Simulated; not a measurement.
**Where H_i (bond centre, by S) puts its levels in the gap of SrAl2S4 (Cccm)**

Wanted: the transition levels of a hydrogen interstitial in SrAl2S4 (Cccm), from a cell of 56 host atoms with 1 H put in.

Program: an electronic-structure code. Level of theory: place-levels on PBEsol runs: charge-transition levels and formation energies with image-charge correction and potential alignment at the atomic sites. Results are calculated unless marked as measured.

### 1. Starting point

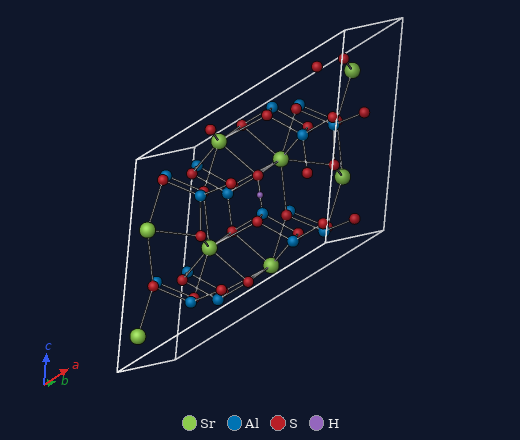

The cell as given, slightly off an axis (strontium green, aluminium blue, sulfur red, hydrogen purple). Bonds to atoms that aren't drawn are left out.

The cell holds 57 atoms: 8 Sr, 16 Al, 32 S and 1 H. Its edges and angles: a = 14.695 Å, b = 11.978 Å, c = 11.937 Å, α = 75.8°, β = 52.2°, γ = 52.0°. It derives from SrAl2S4 (space group Cccm). Nearest the centre at fractional (0.352, 0.648, 0.484): H57 at 0.00 Å, Al13 at 1.10 Å, S26 at 1.14 Å, Al10 at 2.40 Å, S29 at 2.66 Å, S47 at 2.98 Å, S53 at 2.98 Å, S31 at 3.51 Å.

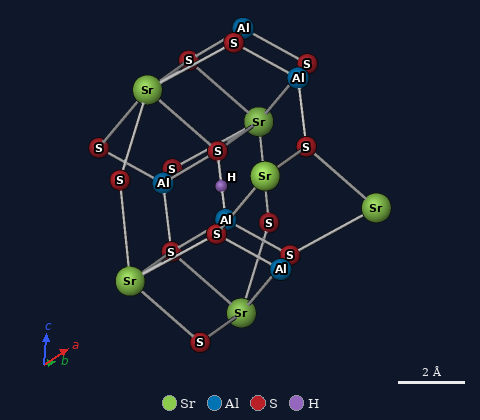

The atoms within 5 Å of the centre.

Screening for the image-charge correction: ε∞ = (5.15, 4.65, 4.64), ε0 = (9.32, 8.46, 7.92), from a response run on this crystal (DFPT, PBEsol) at that run's own cell.

The cell's shortest repeat is 11.8 Å.

### 2. Charge states

Levels follow from differences of total energies between charge states, each relaxed by itself.

Each atom starts 0.05 Å or so off its site in a random direction: a symmetric start keeps its symmetry, and would miss off-centre moves and Jahn–Teller distortions. Forces are taken at one point at (¼, ¼, ¼). The cell holds 1 electron more than the neutral one, with a uniform background that keeps it neutral on the whole.

The sampling was tested on the host first: at the k-points planned (1x1x1 shifted 0.25 0.25 0.25) its energy lies 0.001 eV an atom from the dense-mesh value, under the bound of 0.02 eV set for this test; that bounds the host's error, not the defect's.

One of the inputs; charge, spin and start change from state to state.

qm1.relax/input.yaml reads:

```yaml
crystal:
  lattice:
    - [0.0, 10.36681709, 10.41477452]
    - [5.91708563, 0.0, 10.41477452]
    - [5.91708563, 10.36681709, 0.0]
  atoms:
    - { symbol: Sr, position: [0.375, 0.875, 0.125] }
    - { symbol: Sr, position: [0.375, 0.875, 0.625] }
    - { symbol: Sr, position: [0.875, 0.375, 0.125] }
    - { symbol: Sr, position: [0.875, 0.375, 0.625] }
    - { symbol: Sr, position: [0.125, 0.625, 0.375] }
    - { symbol: Sr, position: [0.125, 0.625, 0.875] }
    - { symbol: Sr, position: [0.625, 0.125, 0.375] }
    - { symbol: Sr, position: [0.625, 0.125, 0.875] }
    - { symbol: Al, position: [0.11860939, 0.88139061, 0.11981368] }
    - { symbol: Al, position: [0.11860939, 0.88139061, 0.61981368] }
    - { symbol: Al, position: [0.61860939, 0.38139061, 0.11981368] }
    - { symbol: Al, position: [0.61860939, 0.38139061, 0.61981368] }
    - { symbol: Al, position: [0.38139061, 0.61860939, 0.38018632] }
    - { symbol: Al, position: [0.38139061, 0.61860939, 0.88018632] }
    - { symbol: Al, position: [0.88139061, 0.11860939, 0.38018632] }
    - { symbol: Al, position: [0.88139061, 0.11860939, 0.88018632] }
    - { symbol: Al, position: [0.36981368, 0.13018632, 0.36860939] }
    - { symbol: Al, position: [0.36981368, 0.13018632, 0.86860939] }
    - { symbol: Al, position: [0.86981368, 0.63018632, 0.36860939] }
    - { symbol: Al, position: [0.86981368, 0.63018632, 0.86860939] }
    - { symbol: Al, position: [0.13018632, 0.36981368, 0.13139061] }
    - { symbol: Al, position: [0.13018632, 0.36981368, 0.63139061] }
    - { symbol: Al, position: [0.63018632, 0.86981368, 0.13139061] }
    - { symbol: Al, position: [0.63018632, 0.86981368, 0.63139061] }
    - { symbol: S, position: [0.32363615, 0.67636385, 0.09106717] }
    - { symbol: S, position: [0.32363615, 0.67636385, 0.59106717] }
    - { symbol: S, position: [0.82363615, 0.17636385, 0.09106717] }
    - { symbol: S, position: [0.82363615, 0.17636385, 0.59106717] }
    - { symbol: S, position: [0.17636385, 0.82363615, 0.40893283] }
    - { symbol: S, position: [0.17636385, 0.82363615, 0.90893283] }
    - { symbol: S, position: [0.67636385, 0.32363615, 0.40893283] }
    - { symbol: S, position: [0.67636385, 0.32363615, 0.90893283] }
    - { symbol: S, position: [0.34106717, 0.15893283, 0.07363615] }
    - { symbol: S, position: [0.34106717, 0.15893283, 0.57363615] }
    - { symbol: S, position: [0.84106717, 0.65893283, 0.07363615] }
    - { symbol: S, position: [0.84106717, 0.65893283, 0.57363615] }
    - { symbol: S, position: [0.15893283, 0.34106717, 0.42636385] }
    - { symbol: S, position: [0.15893283, 0.34106717, 0.92636385] }
    - { symbol: S, position: [0.65893283, 0.84106717, 0.42636385] }
    - { symbol: S, position: [0.65893283, 0.84106717, 0.92636385] }
    - { symbol: S, position: [0.41743096, 0.91743096, 0.33256904] }
    - { symbol: S, position: [0.41743096, 0.91743096, 0.83256904] }
    - { symbol: S, position: [0.91743096, 0.41743096, 0.33256904] }
    - { symbol: S, position: [0.91743096, 0.41743096, 0.83256904] }
    - { symbol: S, position: [0.08256904, 0.08256904, 0.16743096] }
    - { symbol: S, position: [0.08256904, 0.08256904, 0.66743096] }
    - { symbol: S, position: [0.58256904, 0.58256904, 0.16743096] }
    - { symbol: S, position: [0.58256904, 0.58256904, 0.66743096] }
    - { symbol: S, position: [0.08256904, 0.58256904, 0.16743096] }
    - { symbol: S, position: [0.08256904, 0.58256904, 0.66743096] }
    - { symbol: S, position: [0.58256904, 0.08256904, 0.16743096] }
    - { symbol: S, position: [0.58256904, 0.08256904, 0.66743096] }
    - { symbol: S, position: [0.41743096, 0.41743096, 0.33256904] }
    - { symbol: S, position: [0.41743096, 0.41743096, 0.83256904] }
    - { symbol: S, position: [0.91743096, 0.91743096, 0.33256904] }
    - { symbol: S, position: [0.91743096, 0.91743096, 0.83256904] }
  supercell: [1, 1, 1]
  defects:
    - { interstitial: { symbol: H, position: [0.351651, 0.648349, 0.484073] } }
total_charge: -1
basis:
  ecutwfc: 420
  xc_grid: 2
hamiltonian:
  xc: pbesol
kpoints:
  mp_grid: { grid: [1, 1, 1], shift: [0.25, 0.25, 0.25] }
scf:
  occupations: { method: fixed }
  max_iter: 100
output:
  forces: true
  charged_corrections: { epsilon: [5.15, 4.65, 4.64], static_epsilon: [9.32, 8.46, 7.92] }
relax:
  f_tol: 0.02
  max_steps: 80
  random_displacement: { amplitude: 0.05, seed: 6712 }
checkpoint:
  write: "../qm1.relax.run"
  compress: false
  write_wavefunctions: true
  write_every: 100000
```

Run with:

```bash
$ dft run input.yaml --threads 4 --pin off --max-ram 7536MiB --backend cpu --events-out ev --progress --plain --runs-dir out
```

The relaxed structure is kept and the sampling changed to a 2×2×2 shifted mesh.

The run of this state that the levels use, under PBEsol:

qm1.point/input.yaml reads:

```yaml
crystal:
  checkpoint: "../qm1.relax.run"
  host: checkpoint
total_charge: -1
basis:
  ecutwfc: 420
  xc_grid: 2
hamiltonian:
  xc: pbesol
kpoints:
  mp_grid: { grid: [2, 2, 2], shift: [0.5, 0.5, 0.5] }
scf:
  occupations: { method: fermi_dirac, width: 0.01 }
  max_iter: 100
output:
  forces: true
  eigenvalues: true
  charged_corrections:
    epsilon: [5.15, 4.65, 4.64]
    static_epsilon: [9.32, 8.46, 7.92]
    defect_position: [0.351651, 0.648349, 0.484073]
  eigenstates: { localisation: true }
  populations: true
  band_densities: [{ bands: [v1, v1] }, { bands: [c1, c1] }]
  write_density: true
  write_potential: true
  volumetric_format: npy
checkpoint:
  read: "../qm1.relax.run"
  write: "../qm1.point.run"
  compress: false
  write_wavefunctions: false
  write_every: 100000
```

Relaxations under PBEsol at one point at (¼, ¼, ¼); times on 4 threads of Intel Xeon 6975P-C (Granite Rapids), shared host:

| charge | moment (μB) | occupations | outcome | steps | largest displacement against the far atoms (Å) | time |
| --- | --- | --- | --- | --- | --- | --- |
| −1 | 0 | fixed | converged | 25 | 2.18 | 1.8 min |
| 0 | 1 | fixed | converged | 10 | 0.82 | 93 s |
| +1 | 0 | fixed | converged | 22 | 1.80 | 94 s |

Single points under PBEsol at a 2×2×2 shifted mesh; times on 4 threads of Intel Xeon 6975P-C (Granite Rapids), shared host:

```csv
charge,moment (μB),occupations,outcome,time
−1,0,fermi-dirac,converged,39 s
0,1,fermi-dirac,converged,65 s
+1,0,fermi-dirac,converged,39 s
```

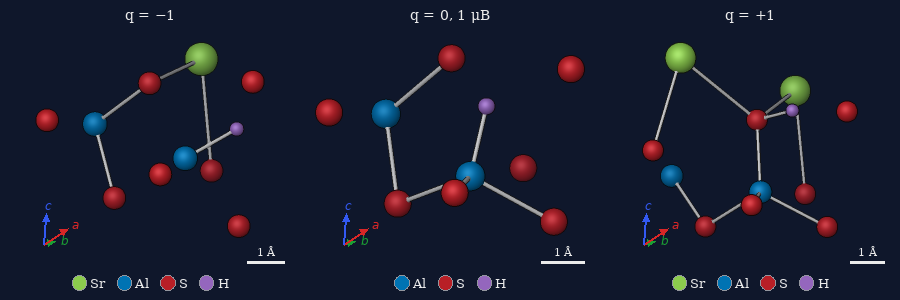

The structures near the centre after relaxation with PBEsol, by charge. Bonds to atoms that aren't drawn are left out.

Distances (Å) from H57 to the nearest atoms after relaxation with PBEsol:

```csv
charge,moment (μB),1.,2.,3.,4.,5.,6.
−1,0,Al 1.70,Sr 2.57,S 2.72,S 2.72,S 2.82,S 3.13
0,1,Al 1.67,S 1.71,S 2.65,Al 3.11,S 3.13,S 3.13
+1,0,S 1.38,S 2.21,Al 2.58,Al 2.61,S 3.25,S 3.30
```

### 3. place-levels, PBEsol

A charged cell interacts with its images and the background, and its potential has another zero than the host's. place-levels removes the first by a point-charge model, screened by the static dielectric constant since the ions have relaxed around the charge, and the second by comparing potentials at atoms far from the defect.

The host is a run of the defect-free crystal in the same cutoffs, grids and k-points, so that basis and sampling errors cancel in part in the differences. Its band edges come from a run of the primitive cell that searches the zone for them. The host is run in a cell of 28 atoms on a matching mesh. Chemical potentials are energies per atom of H (H2 molecule), run with the same functional and cutoff.

levels.point.yaml reads:

```yaml
host:
  run: host.point.run
  levels_from: { run: edges.point.run }
states: [qm1.point.run, q0_M1.point.run, qp1.point.run]
geometry_from:
  qm1.point.run: qm1.relax.run
  q0_M1.point.run: q0_M1.relax.run
  qp1.point.run: qp1.relax.run
  host.point.run: host.relax.run
chemical_potentials:
  H:
    energy: -15.609288
    dataset: "<sha256 of the dataset>"
epsilon: [5.15, 4.65, 4.64]
static_epsilon: [9.32, 8.46, 7.92]
vertical:
  - { from: qm1.point.run, to: qm1.point_neutral.run }
  - { from: qp1.point.run, to: qp1.point_neutral.run }
```

Run with:

```bash
$ dft place-levels levels.point.yaml -- --threads 4 --pin off --max-ram 7536MiB
```

Numbers of over 12 decimals in the logs are rounded to 6 here.

What it wrote:

```text
[... repeated set-up lines and file paths are left out, and long positions are rounded to six places ...]
(+1/0) 2.966 eV above the valence edge, 0.834 eV under the conduction edge; not on the lower envelope
(0/-1) 1.073 eV above the valence edge, 2.727 eV under the conduction edge; not on the lower envelope
(+1/-1) 2.020 eV above the valence edge, 1.781 eV under the conduction edge: charges between them are lowest nowhere
formation energy of charge +1: -0.522 eV with the Fermi level at the valence edge
formation energy of charge 0: +2.444 eV with the Fermi level at the valence edge
formation energy of charge -1: +3.518 eV with the Fermi level at the valence edge
vertical -1 to 0: no energy, since no alignment is typed
  the change from vertical[0].from (qm1.point.run) to vertical[0].to (qm1.point_neutral.run): by its potential at epsilon [5.15, 4.65, 4.64] it stands at 0.540 0.608 0.299, with an rms radius of about 3.0 Å (1.6 1.4 2.1 Å across the planes of the cell's [...]
vertical +1 to 0: no energy, since no alignment is typed
  the change from vertical[1].from (qp1.point.run) to vertical[1].to (qp1.point_neutral.run): by its potential at epsilon [5.15, 4.65, 4.64] it stands at 0.838 0.162 0.579, with an rms radius of about 4.3 Å (2.7 2.8 1.9 Å across the planes of the cell's [...]
  edges by pbesol of host.levels_from (edges.point.run), its mesh sampled to repeats of 31.24 Å (the valence edge +0.086 eV and the conduction edge -0.172 eV from those of the host's own run), gap 3.800 eV; the host is sampled to repeats of 23.87 Å
  the defect's cells are sampled to repeats of 23.87 Å, like sampling
  charge +1: -64750.3447 eV with its correction of +0.205 eV, at epsilon [9.32, 8.46, 7.92], aligned at sites: -0.0185 eV, mean over 20 atomic sites at or beyond 5.92 Å from the defect at [0.3517, 0.6483, 0.4841], with -0.036882 for the charge's moments and [...]
  charge 0: +0.000 eV for its dipole among its images, +0.000 omitted
  charge -1: -64737.4216 eV with its correction of +0.181 eV, at epsilon [9.32, 8.46, 7.92], aligned at sites: +0.0422 eV, mean over 20 atomic sites at or beyond 5.92 Å from the defect at [0.3517, 0.6483, 0.4841], with +0.000000 for the charge's moments and [...]
  of states[2] (qp1.point.run): it parts from the run at its places by a charge that spreads by about 2.8 Å along one vector (1.6 Å or more is wide), by its potential at epsilon [5.15, 4.65, 4.64], taken for that of held ions (one typed too small widens it), [...]
  of states[0] (qm1.point.run): it parts from the run at its places by a charge that spreads by about 2.1 Å along one vector (1.6 Å or more is wide), by its potential at epsilon [5.15, 4.65, 4.64], taken for that of held ions (one typed too small widens it), [...]
  of vertical[0].from (qm1.point.run): it parts from the run at its places by a charge that spreads by about 2.1 Å along one vector (1.6 Å or more is wide), by its potential at epsilon [5.15, 4.65, 4.64], taken for that of held ions (one typed too small [...]
  of vertical[1].from (qp1.point.run): its displacements don't fall off away from the defect: farther atoms stand 0.044 Å off the host's places. [...]
  of vertical[1].to (qp1.point_neutral.run): its displacements don't fall off away from the defect: farther atoms stand 0.044 Å off the host's places. [...]
```

Elapsed: 0.25 s, on 4 threads of Intel Xeon 6975P-C (Granite Rapids), shared host.

Levels between the charges placed, in eV above the valence top:

```
        gap (eV)  (+1/0)  (0/−1)
PBEsol      3.80    2.97    1.07
```

Corrections by state:

```
charge  moment (μB)  image terms and alignment (eV)  band filling (eV)                               ε used  over the lowest of its charge, as the program ranks them, band filling apart (eV)
    +1          0.0                           0.205                  -  principal values (7.92, 8.46, 9.32)                                                                              0.000
     0          1.0                           0.000                  -                                    -                                                                              0.000
    −1          0.0                           0.181                  -  principal values (7.92, 8.46, 9.32)                                                                              0.000
```

The charged structures listed were also run neutral, and place-levels reads from each pair, by the potential or the spins, how wide the charge is by which they differ; that can be the carrier of either run.

| charge | rms radius (Å) | spread where it is widest against the cell (Å) | wide from (Å) | reading |
| --- | --- | --- | --- | --- |
| +1 | 4.3 | 2.78 | 1.60 | wide |
| −1 | 3.0 | 2.14 | 1.60 | wide |

The neutral runs of these pairs need not share the spin of the lowest neutral state, and very wide values only mean spread over the cell.

From the program's caveats on the states, each cut to its opening words:

- charge +1: it parts from the run at its places by a charge that spreads by about 2.8 Å along one vector (1.6 Å or more is wide), by its potential at epsilon [5.15, 4.65, [...]
- charge +1: the far atoms show a dipole or second moment of the defect's charge, for which the correction takes or leaves out 0.355 eV: further moments aren't read, and [...]
- charge +1: its displacements don't fall off away from the defect: farther atoms stand 0.044 Å off the host's places
- charge −1: it parts from the run at its places by a charge that spreads by about 2.1 Å along one vector (1.6 Å or more is wide), by its potential at epsilon [5.15, 4.65, [...]

Chemical potentials of the elements' reference phases, run alike. Formation energies (elemental references), with the Fermi level at the valence top and at the conduction bottom (gap 3.80 eV):

| charge | at valence top (eV) | at conduction bottom (eV) | correction included (eV) |
| --- | --- | --- | --- |
| +1 | -0.52 | 3.28 | 0.20 |
| 0 | 2.44 | 2.44 | 0.00 |
| −1 | 3.52 | -0.28 | 0.18 |

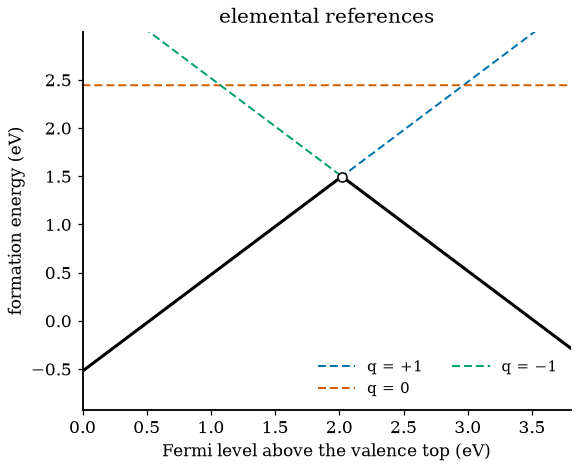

Formation energy against Fermi level; the thick line follows the lowest charge state and circles mark the transition levels.

### 4. Effect of the sampling

The relaxations' own energies give the levels at their sampling, for comparison.

levels.relax_mesh.yaml reads:

```yaml
host:
  run: host.relax.run
  levels_from: { run: edges.relax.run }
states: [qm1.relax.run, q0_M1.relax.run, qp1.relax.run]
chemical_potentials:
  H:
    energy: -15.609288
    dataset: "<sha256 of the dataset>"
```

Run with:

```bash
$ dft place-levels levels.relax_mesh.yaml -- --threads 4 --pin off --max-ram 7536MiB
```

What it wrote:

```text
[...]
formation energy of charge +1: -0.542 eV with the Fermi level at the valence edge
formation energy of charge 0: +2.450 eV with the Fermi level at the valence edge
formation energy of charge -1: +3.495 eV with the Fermi level at the valence edge
  edges by pbesol of host.levels_from (edges.relax.run), its mesh sampled to repeats of 31.24 Å (the valence edge +0.116 eV and the conduction edge -0.173 eV from those of the host's own run), gap 3.800 eV; the host is sampled to repeats of 11.94 Å
[... the lines on each state left out ...]
```

Wall time 0.1 s (4 threads).

Levels between neighbouring charges, in eV above the valence top:

```csv
,gap (eV),(+1/0),(0/−1)
"one point at (¼, ¼, ¼)",3.80,2.99,1.05
a 2×2×2 shifted mesh,3.80,2.97,1.07
```

Going from one point at (¼, ¼, ¼) to a 2×2×2 shifted mesh moves the levels that carry no band-filling term by up to 0.03 eV and formation energies against the elements by up to 0.02 eV.

### 5. What came out

```
gap of the host                                                             : 3.80 eV (PBEsol)
level (plus 1/0)                                                            : 2.97 eV above the valence top, not a change between lowest states
level (0/minus 1)                                                           : 1.07 eV above the valence top, not a change between lowest states
level (plus 1/minus 1)                                                      : 2.02 eV above the valence top
lowest of the charges placed, just above the valence top (0.02 eV)          : +1
lowest of the charges placed, just below the conduction bottom (0.02 eV)    : −1
lowest formation energy at mid-gap of the charges run, elemental references : 1.38 eV
```

**Reading.** Of the charges placed (−1, 0 and +1), the lowest changes at 2.02 eV (+1/−1) above the valence top, in a gap of 3.80 eV. (+1/−1) passes over charge 0, which lies 0.95 eV above the two there; a lower structure or spin state of it, if missed, would change that. Charges above +1 and below −1 were not placed, so these runs say nothing of levels that involve them. States placed: +1 at 0 μB; 0 at 1 μB; −1 at 0 μB. Other spin states or structures, where not listed, weren't placed. At charge −1, 0 and +1 the atom put in ends up to 2.1 Å from its starting place, so the name tells the start alone and the levels can join different sites. H is taken at its element; compounds, which aren't counted here, bound the chemical potentials and would shift these formation energies. Going from one point at (¼, ¼, ¼) to a 2×2×2 shifted mesh moves the levels that carry no band-filling term by up to 0.03 eV and formation energies against the elements by up to 0.02 eV. Limits: PBEsol makes the gap too small and tends to spread out bound carriers.

[Logs are printed without paths, hosts, clocks, repeated set-up lines and the standing remarks that a program may print on its own settings, such as how far it seeks lower states.]

[Hosts, paths, dates, database ids (printed as entryN), source tags and the programs' standing remarks are cut or masked in the printed files.]

[Where a table of states has a column of steps, it counts the stored structures, which are thinned; the runs took as many ionic steps or more.]

[A defect's name tells the site on which it was built; relaxed atoms can leave that site.]

[For some hosts the program warned that the k-mesh of the response run may be too coarse for force constants and the static dielectric constant; such warnings are not shown here.]
